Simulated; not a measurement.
# Formation energy of Cl_i in SrCl₂

A Cl interstitial, placed in a void with 8 neighbours (Cl_i) in SrCl₂ (Fm3̄m), in a supercell of 54 atoms, by PBEsol. Formation energies are given under Sr-rich conditions. Each straight piece belongs to one charge state, whose charge is the slope; dots mark the transition levels.

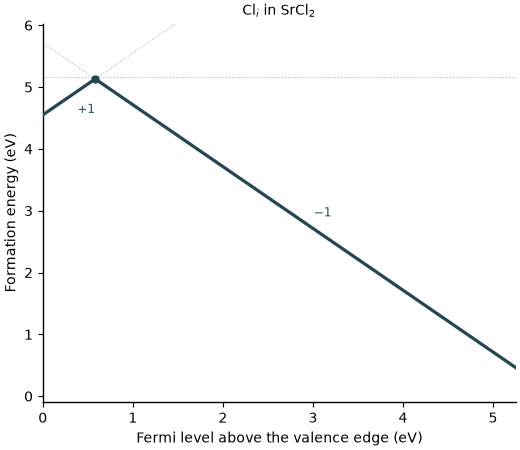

## Questions

1. Which charge state is the lowest with the Fermi level 4.2 eV above the valence edge, and what does the defect cost there?
2. Where is the level ε(+1/−1)?
3. Does it act as a donor or an acceptor when the Fermi level is in the middle of the gap?

## Answers

1. −1, at 1.51 eV.
2. 0.58 eV above the valence edge, which is 4.67 eV below the conduction edge.
3. As an acceptor: it is negatively charged.

Charge states from +1 to −1 were run. Only this site was run; in some charge states another one may be lower. Charged states carry corrections for the periodic images and the potential's zero, of up to 0.32 eV. The gap of 5.25 eV is that of PBEsol, which is as a rule too small; with a hybrid functional levels can move by an eV or more too. Each limit is set by that element alone; where another compound of these elements is stable, the true range is narrower.

Unless a measurement is named, the values are calculated.

Measured cost of this study's runs, whether or not they are used above, all on 4 threads of Arm Neoverse V1, shared host:

| run | level | formula | atoms | charge | k-mesh | cutoff | runs | wall time |
| --- | --- | --- | --- | --- | --- | --- | --- | --- |
| relaxation of atoms | PBEsol | Sr18Cl37 | 55 | -1 | 1×1×1 | 420 eV | 1 | 67 s |
| relaxation of atoms | PBEsol, spin-polarised | Sr18Cl37 | 55 | 0 | 1×1×1 | 420 eV | 1 | 9 min |
| relaxation of atoms | PBEsol | Sr18Cl37 | 55 | +1 | 1×1×1 | 420 eV | 1 | 9 min |
| relaxation of atoms | PBEsol, spin-polarised | Sr18Cl37 | 55 | +1 | 1×1×1 | 420 eV | 1 | 5.6 min |
| relaxation of atoms | PBEsol | SrCl2 | 27 | 0 | 2×1×1 | 420 eV | 1 | 7.2 s |
| SCF and bands | PBEsol | SrCl2 | 3 | 0 | 7×7×7 | 420 eV | 2 | 1.4 s each |
| SCF, from a saved state | PBEsol | Sr18Cl37 | 55 | -1 | 2×2×2 | 420 eV | 1 | 2 min |
| SCF, from a saved state | PBEsol, spin-polarised | Sr18Cl37 | 55 | 0 | 2×2×2 | 420 eV | 3 | 4.8 to 5.3 min each |
| SCF and fields at the nuclei, from a saved state | PBEsol, spin-polarised | Sr18Cl37 | 55 | 0 | 2×2×2 | 420 eV | 1 | 4.3 min |
| SCF, from a saved state | PBEsol | Sr18Cl37 | 55 | +1 | 2×2×2 | 420 eV | 1 | 1.9 min |
| SCF and fields at the nuclei, from a saved state | PBEsol, spin-polarised | Sr18Cl37 | 55 | +1 | 2×2×2 | 420 eV | 1 | 4.4 min |
| SCF | PBEsol | SrCl2 | 27 | 0 | 4×2×2 | 420 eV | 1 | 16 s |
| place-levels (post-processing) | PBEsol | Sr18Cl37 | 55 | 0 | – | – | 1 | 0.49 s |

Each time is that of one step. Some steps read the files of earlier runs, which need not all be listed here.
